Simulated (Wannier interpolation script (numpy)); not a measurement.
# Spin Hall conductivity of Nb as the cell is strained

Nb, cubic, space group Im3̄m (No. 229), with a = 3.328 Å. The run is a PBE calculation with spin–orbit coupling in Quantum ESPRESSO; Wannier functions (6 × 6 × 6 k-points) carry it to the 132 × 132 × 132 points of the sum, with Fermi occupations at 300 K. σ^z_xy is the flow along x of spin along z, driven by a field along y. Values are in (ħ/e) S/cm and double in the other common unit, ħ/2e. The other runs scale all edges of this cell.

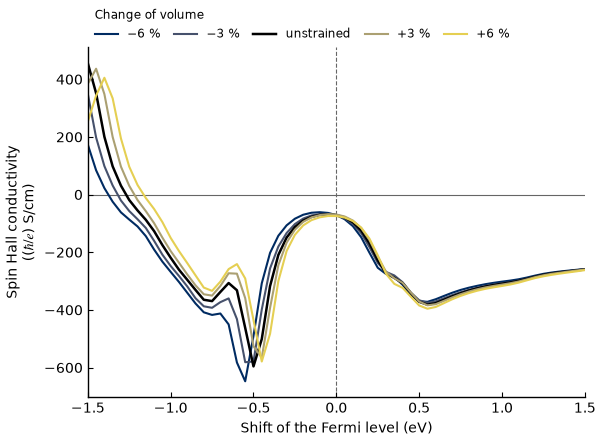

| change of volume | cell volume (Å³) | spin Hall conductivity σ^z_xy at the Fermi level ((ħ/e) S/cm) |
| --- | --- | --- |
| −6 % | 17.32 | −71 |
| −3 % | 17.88 | −72 |
| unstrained | 18.43 | −71 |
| +3 % | 18.98 | −69 |
| +6 % | 19.53 | −74 |

At the Fermi level the spin Hall conductivity σ^z_xy stays within −74 to −69 (ħ/e) S/cm over the series. Each curve has its own Fermi level as zero. The sums over the strained cells run over 132 × 132 × 132 or 138 × 138 × 138 points. Impurity scattering (skew scattering, side jump) isn't included.

Wall times in the study that this comes from, which may hold more runs than are used here (PBE, spin-orbit, Nb, 1 atom, cutoff 952.4 eV), on shared hosts:

| program | run | k-mesh | hardware | runs | wall time |
| --- | --- | --- | --- | --- | --- |
| Quantum ESPRESSO's pw.x | SCF | 9×9×9 | 4 MPI ranks of Arm Neoverse V2 | 5 | 7.3 to 8.8 s each |
| Quantum ESPRESSO's pw.x | states at fixed density | 6×6×6 | 4 MPI ranks of Arm Neoverse V2 | 5 | 61 to 66 s each |
| Wannier interpolation script | sums over meshes up to 132×132×132 | 6×6×6 | 4 threads of Arm Neoverse V2 | 4 | 26 to 27 s each |
| Wannier interpolation script | sums over meshes up to 138×138×138 | 6×6×6 | 4 threads of Arm Neoverse V2 | 1 | 27 s |

Each time is that of one step. Some steps read the files of earlier runs, which need not all be listed here.
